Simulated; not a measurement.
# CdMeCl (CH₃CdCl): one molecule under many settings

Aim: run CdMeCl (CH₃CdCl) under a spread of inputs, and see what each costs and gives.

Program: an electronic-structure code, Gaussian basis. Level of theory: the settings change from run to run. These are calculated values, not measurements.

**1. The relaxed structure**

The geometry comes from an earlier relaxation with PBE0-D4 in a triple-zeta def2 set; it is a stationary point. Cd takes a core potential in def2 sets; no spin-orbit term is included.

6 atoms, charge 0, spin multiplicity 1.

Atoms are counted from 1 here; the program's logs count them from 0.

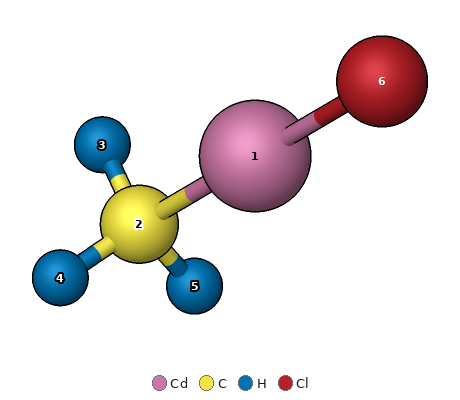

The structure; cadmium pink, carbon yellow, hydrogen blue, chlorine red; atoms are numbered from 1 in the order of the file.

Geometry (Å):

```mol
CH3CdCl
  3D, bonds by distance, orders not assigned

  6  5  0  0  0  0  0  0  0  0999 V2000
   -0.0029    0.0061   -1.1966 Cd  0  0
    0.0021   -0.0041    0.8966 C   0  0
   -0.4504    0.9149    1.2690 H   0  0
    1.0272   -0.0738    1.2603 H   0  0
   -0.5678   -0.8591    1.2601 H   0  0
   -0.0083    0.0159   -3.4895 Cl  0  0
  1  2  8  0
  1  6  8  0
  2  3  8  0
  2  4  8  0
  2  5  8  0
M  END
```

**2. rPW86-PBE/def2-SVPD**

This run has atoms shaken by 0.08 Å, rVV10 dispersion.

in.yaml

```yaml
crystal:
  periodic: [false, false, false]
  atoms:
    - {symbol: Cd, position_ang: [0.084621, 0.003326, -1.190419]}
    - {symbol: C, position_ang: [0.061769, 0.163099, 0.911585]}
    - {symbol: H, position_ang: [-0.523135, 0.863500, 1.293303]}
    - {symbol: H, position_ang: [0.920063, 0.003289, 1.343604]}
    - {symbol: H, position_ang: [-0.437471, -0.724268, 1.365883]}
    - {symbol: Cl, position_ang: [0.034880, -0.097839, -3.534738]}
basis:
  gaussian: {orbitals: def2-SVPD}
hamiltonian: {xc: {name: rPW86-PBE}, dispersion: rvv10}
output: {forces: true}
```

The run is started by

```
$ dft run in.yaml --threads 4 --pin off --events-out ev --progress --plain --max-ram 3916MiB
```

Output:

```text
Functional definition: rPW86-PBE+rVV10
  name "rPW86-PBE+rVV10"
  cite "Murray, Lee & Langreth, J. Chem. Theory Comput. 5, 2754 (2009) doi:10.1021/ct900365q"
  cite "Perdew, Burke & Ernzerhof, Phys. Rev. Lett. 77, 3865 (1996) doi:10.1103/PhysRevLett.77.3865"
  cite "Vydrov & Van Voorhis, J. Chem. Phys. 133, 244103 (2010) doi:10.1063/1.3521275"
  cite "Sabatini, Gorni & de Gironcoli, Phys. Rev. B 87, 041108(R) (2013) doi:10.1103/PhysRevB.87.041108"
  parent "pbe"
  exchange = rpw86_x
  correlation = pbe_c + rvv10(6.3, 0.0093)
949 factors; their error is unknown
mean field evaluation 1: about -18169.6188 eV, gradient 7.0e1 eV
mean field evaluation 2: about -18132.5608 eV, gradient 1.2e2 eV
mean field evaluation 4: about -18181.6734 eV, gradient 1.3e1 eV
mean field evaluation 8: about -18182.1230 eV, gradient 1.9e-1 eV
mean field evaluation 16: about -18182.0955 eV, gradient 8.6e-5 eV
mean field -18182.09552816 eV, -668.1796863929 hartree, gradient 1.8e-5 eV, S^2 0.000000; 0 other end points of the search recorded, 0 dependent functions left out
the calculation of the forces begins
reference -18182.09563356 eV, -668.1796902662 hartree; 23, 23 occupied and 82, 82 virtual orbitals, 949 factors
Total energy: -18182.09563356 eV, -668.1796902662 hartree
Atom 0 at     0.084621     0.003326    -1.190419 Å, force    -0.063738     0.098085    -0.055739 eV/Å
Atom 1 at     0.061769     0.163099     0.911585 Å, force    -2.927256    -4.043443    -3.423133 eV/Å
Atom 2 at    -0.523135     0.863500     1.293303 Å, force    -2.445058     4.306940     1.677810 eV/Å
Atom 3 at     0.920063     0.003289     1.343604 Å, force     5.809350     0.047093     2.397494 eV/Å
Atom 4 at    -0.437471    -0.724268     1.365883 Å, force    -0.397907    -0.384111    -0.696631 eV/Å
Atom 5 at     0.034880    -0.097839    -3.534738 Å, force     0.024609    -0.024563     0.100200 eV/Å
Dipole moment:     0.012631     0.000809     0.723927 e Å
```

Run time: 2 s. Hardware: 4 threads of Intel Xeon Platinum 8488C, shared host.

Largest force 6.285 eV/Å, dipole 3.48 D.

**3. r2SCAN50/def2-SVP**

Set apart from the defaults: multiplicity 3, atoms shaken by 0.08 Å, a point charge of 0.50 e beside it, D3(BJ) with three-body dispersion.

in.yaml

```yaml
crystal:
  periodic: [false, false, false]
  atoms:
    - {symbol: Cd, position_ang: [0.016183, 0.056747, -0.979860]}
    - {symbol: C, position_ang: [0.101736, 0.093168, 0.861104]}
    - {symbol: H, position_ang: [-0.424604, 1.089017, 1.210097]}
    - {symbol: H, position_ang: [0.892484, -0.058451, 1.195156]}
    - {symbol: H, position_ang: [-0.473356, -0.832179, 1.235720]}
    - {symbol: Cl, position_ang: [-0.044747, -0.019431, -3.441810]}
basis:
  gaussian: {orbitals: def2-SVP, point_charges: [{charge: 0.50, position_ang: [4.704, -0.228, 0.413]}]}
magnetization: {spin_polarized: true, initial_magnetization: 2}
hamiltonian: {xc: {name: r2SCAN50}, dispersion: d3bjatm}
```

Same command.

Output:

```text
Functional definition: r2SCAN50
  name "r2SCAN50"
  cite "Bursch, Neugebauer, Ehlert & Grimme, J. Chem. Phys. 156, 134105 (2022) doi:10.1063/5.0086040"
  cite "Furness, Kaplan, Ning, Perdew & Sun, J. Phys. Chem. Lett. 11, 8208 (2020) doi:10.1021/acs.jpclett.0c02405"
  cite "Furness, Kaplan, Ning, Perdew & Sun, J. Phys. Chem. Lett. 11, 9248 (2020) doi:10.1021/acs.jpclett.0c03077"
  parent r2scan
  parameter a = 0.5
  parameter k0 = 0.174
  parameter k1 = 0.065
  parameter a1 = 4.9479
  exchange = (1 - a)*r2scan_x(k0 = k0, k1 = k1, a1 = a1) + a*exact_x
  correlation = r2scan_c
787 factors; integrals over basis functions are off by at most 9.2e-4 eV
mean field evaluation 1: about -18153.1391 eV, gradient 3.3e1 eV
mean field evaluation 2: about -18146.3359 eV, gradient 4.7e1 eV
mean field evaluation 4: about -18158.6027 eV, gradient 4.6e0 eV
mean field evaluation 8: about -18158.9691 eV, gradient 1.7e-1 eV
mean field evaluation 16: about -18158.9700 eV, gradient 9.9e-3 eV
mean field evaluation 32: about -18158.9719 eV, gradient 3.7e-2 eV
mean field evaluation 64: about -18158.9738 eV, gradient 2.0e-2 eV
mean field -18158.97443515 eV, -667.3300018970 hartree, gradient 6.1e-6 eV, S^2 2.009318; 6 other end points of the search recorded, 0 dependent functions left out
reference -18158.97444537 eV, -667.3300022725 hartree; 24, 22 occupied and 54, 56 virtual orbitals, 787 factors
Total energy: -18159.01408717 eV, -667.3314590817 hartree
```

Wall time 14 s (4 threads of Intel Xeon Platinum 8488C, shared host).

⟨S²⟩ 2.009.

**4. SVWN5/def2-SVP**

This run has charge +1, multiplicity 2, high accuracy.

in.yaml

```yaml
crystal:
  periodic: [false, false, false]
  atoms:
    - {symbol: Cd, position_ang: [-0.002888, 0.006127, -1.196584]}
    - {symbol: C, position_ang: [0.002128, -0.004065, 0.896634]}
    - {symbol: H, position_ang: [-0.450370, 0.914921, 1.269040]}
    - {symbol: H, position_ang: [1.027240, -0.073794, 1.260296]}
    - {symbol: H, position_ang: [-0.567823, -0.859079, 1.260087]}
    - {symbol: Cl, position_ang: [-0.008287, 0.015900, -3.489492]}
basis:
  gaussian: {orbitals: def2-SVP}
total_charge: 1
magnetization: {spin_polarized: true, initial_magnetization: 1}
hamiltonian: {xc: {name: SVWN5}}
accuracy: high
output: {forces: true}
```

The command is unchanged.

Output:

```text
Functional definition: SVWN5
  name "SVWN5"
  cite "Dirac, Proc. Camb. Phil. Soc. 26, 376 (1930) doi:10.1017/S0305004100016108"
  cite "Slater, Phys. Rev. 81, 385 (1951) doi:10.1103/PhysRev.81.385"
  cite "Vosko, Wilk & Nusair, Can. J. Phys. 58, 1200 (1980) doi:10.1139/p80-159"
  exchange = slater_x
  correlation = vwn5_c
1696 factors; integrals over basis functions are off by at most 7.2e-9 eV
mean field evaluation 1: about -18075.6914 eV, gradient 6.7e1 eV
mean field evaluation 2: about -17965.6096 eV, gradient 1.3e2 eV
mean field evaluation 4: about -18090.1338 eV, gradient 3.9e1 eV
mean field evaluation 8: about -18098.8952 eV, gradient 1.2e1 eV
mean field evaluation 16: about -18100.2461 eV, gradient 3.5e-1 eV
mean field evaluation 32: about -18100.2164 eV, gradient 2.2e0 eV
mean field evaluation 64: about -18100.2571 eV, gradient 5.7e-4 eV
mean field evaluation 96: about -18099.5668 eV, gradient 4.2e0 eV
mean field evaluation 128: about -18100.2568 eV, gradient 5.7e-3 eV
mean field evaluation 160: about -18100.2568 eV, gradient 4.6e-5 eV
mean field -18100.25717533 eV, -665.1721823985 hartree, gradient 1.1e-8 eV, S^2 0.752033; 7 other end points of the search recorded, 0 dependent functions left out
the calculation of the forces begins
reference -18100.25717899 eV, -665.1721825329 hartree; 23, 22 occupied and 55, 56 virtual orbitals, 1696 factors
Total energy: -18100.25717899 eV, -665.1721825329 hartree
Atom 0 at    -0.002888     0.006127    -1.196584 Å, force     0.209672     0.465064     0.184904 eV/Å
Atom 1 at     0.002128    -0.004065     0.896634 Å, force    -0.154871    -0.377386     0.965596 eV/Å
Atom 2 at    -0.450370     0.914921     1.269040 Å, force    -0.503734     0.908391    -0.358256 eV/Å
Atom 3 at     1.027240    -0.073794     1.260296 Å, force     0.992910    -0.120559    -0.329910 eV/Å
Atom 4 at    -0.567823    -0.859079     1.260087 Å, force    -0.465910    -0.705271    -0.142746 eV/Å
Atom 5 at    -0.008287     0.015900    -3.489492 Å, force    -0.078067    -0.170239    -0.319588 eV/Å
Dipole moment:     0.021851     0.042147     0.690122 e Å
```

Wall time 26 s (4 threads of Intel Xeon Platinum 8488C, shared host).

Largest force 1.099 eV/Å, ⟨S²⟩ 0.752.

**5. PBE-QIDH/def2-SVP**

This run has a grid of angular degree 23.

Edit in.yaml of step 4 so:

```diff
@@ -10,7 +10,4 @@
 basis:
-  gaussian: {orbitals: def2-SVP}
-total_charge: 1
-magnetization: {spin_polarized: true, initial_magnetization: 1}
-hamiltonian: {xc: {name: SVWN5}}
-accuracy: high
-output: {forces: true}
+  gaussian: {orbitals: def2-SVP, final_grid: {core_spheres: 8, valence_spheres: 7, degree: 23}}
+hamiltonian: {xc: {name: PBE-QIDH}}
+scf: {omitted_lower_state_checks: [starts]}
```

Launched as before.

Output:

```text
Functional definition: PBE-QIDH
  name "PBE-QIDH"
  cite "Brémond, Sancho-García, Pérez-Jiménez & Adamo, J. Chem. Phys. 141, 031101 (2014) doi:10.1063/1.4890314"
  cite "Perdew, Burke & Ernzerhof, Phys. Rev. Lett. 77, 3865 (1996) doi:10.1103/PhysRevLett.77.3865"
  parameter a = 3^(-1/3)
  parameter c = 1/3
  exchange = (1 - a)*pbe_x + a*exact_x
  correlation = (1 - c)*pbe_c + c*(mp2_os + mp2_ss)
these checks for a lower state are left out or cut short: starts
792 factors; integrals over basis functions are off by at most 1.1e-3 eV
mean field evaluation 1: about -18146.5003 eV, gradient 3.1e1 eV
mean field evaluation 2: about -18146.6680 eV, gradient 3.1e1 eV
mean field evaluation 4: about -18149.1961 eV, gradient 2.1e0 eV
mean field evaluation 8: about -18149.2099 eV, gradient 9.3e-2 eV
mean field evaluation 16: about -18149.2099 eV, gradient 3.5e-5 eV
mean field -18149.20990714 eV, -666.9711621111 hartree, gradient 6.9e-6 eV, S^2 0.000000; 0 other end points of the search recorded, 0 dependent functions left out
6 core orbitals not correlated: weight in the atoms' cores, before any rotation towards them, 1.000 or more for the frozen orbitals, at most 0.000 for the correlated occupied ones
reference -18149.20991955 eV, -666.9711625672 hartree; 17, 17 occupied and 55, 55 virtual orbitals, 792 factors
second order -19.82889815 eV of doubles, -0.00000000 eV of singles
Total energy: -18155.81955227 eV, -667.2140620893 hartree
Checks for a lower state left out: starts
```

Wall time 0.55 s (4 threads of Intel Xeon Platinum 8488C, shared host).

**6. The runs in one table**

| level | charge | multiplicity | geometry | functions | energy (eV) | time |
| --- | --- | --- | --- | --- | --- | --- |
| rPW86-PBE/def2-SVPD | 0 | 1 | shaken | 105 | -18182.096 | 2 s |
| r2SCAN50/def2-SVP | 0 | 3 | shaken, point charge | 78 | -18159.014 | 14 s |
| SVWN5/def2-SVP | 1 | 2 | relaxed | 78 | -18100.257 | 26 s |
| PBE-QIDH/def2-SVP | 0 | 1 | relaxed | 78 | -18155.820 | 0.55 s |

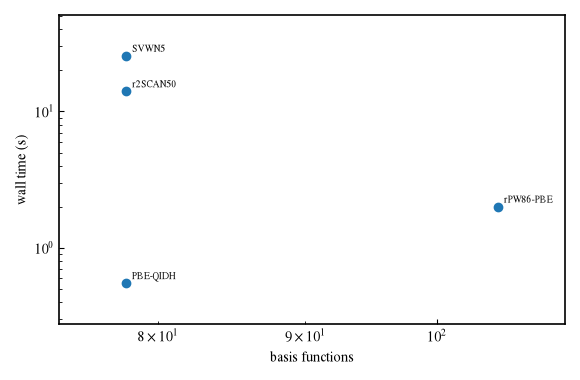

Wall time against the number of basis functions (shared host).

**7. Outcome**

```
quantity                      value
    runs                          4
quickest  PBE-QIDH/def2-SVP, 0.55 s
 slowest       SVWN5/def2-SVP, 26 s
```

In words: The runs differ in state or geometry as well as level, so their energies can't be set against each other. Run time spans a factor of 46, from PBE-QIDH/def2-SVP to SVWN5/def2-SVP. The jobs differ in tasks and options as well as level.
